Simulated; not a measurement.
# Monte Carlo simulation of the spins in MoPO₅

MoPO₅, tetragonal, space group P4/n (No. 85), a = 6.206 Å and c = 4.214 Å. Classical Heisenberg spins (576 of them), simulated by Monte Carlo with exchange couplings computed with PBE with a Hubbard term (U − J = 2.0 eV on Mo, a chosen value on which the result depends).

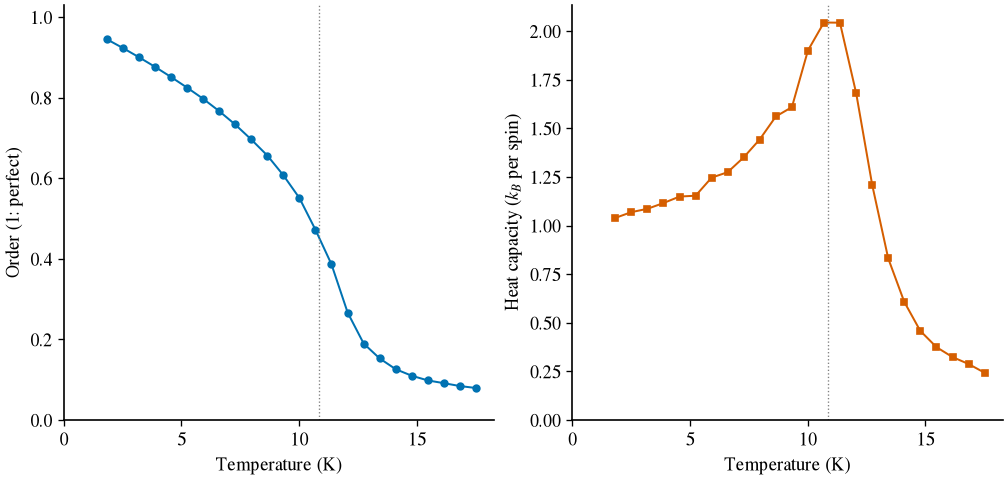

The heat capacity peaks near 10.8 K, where the antiferromagnetic order breaks down; the grid of temperatures makes this uncertain by some 0.7 K. Mean-field theory with the same couplings puts the transition at 15.2 K, about 40 % higher, because it leaves out the fluctuations of neighbouring spins. Couplings and temperature belong to the order that was computed; the real material may order differently. Above the peak a little order remains because the simulated piece of crystal is finite, and the scatter of the points is statistical. Towards low temperature the heat capacity tends to one k_B per spin, not to zero: the spins are classical vectors.

The run (SCF, exchange couplings and bands, from a saved state, PBE+U, spin-polarised, MoPO5, 14 atoms, k-mesh 6×6×6, cutoff 420 eV) took 18 min on 4 threads of Arm Neoverse V1, shared host. The earlier runs whose files it reads are not counted.
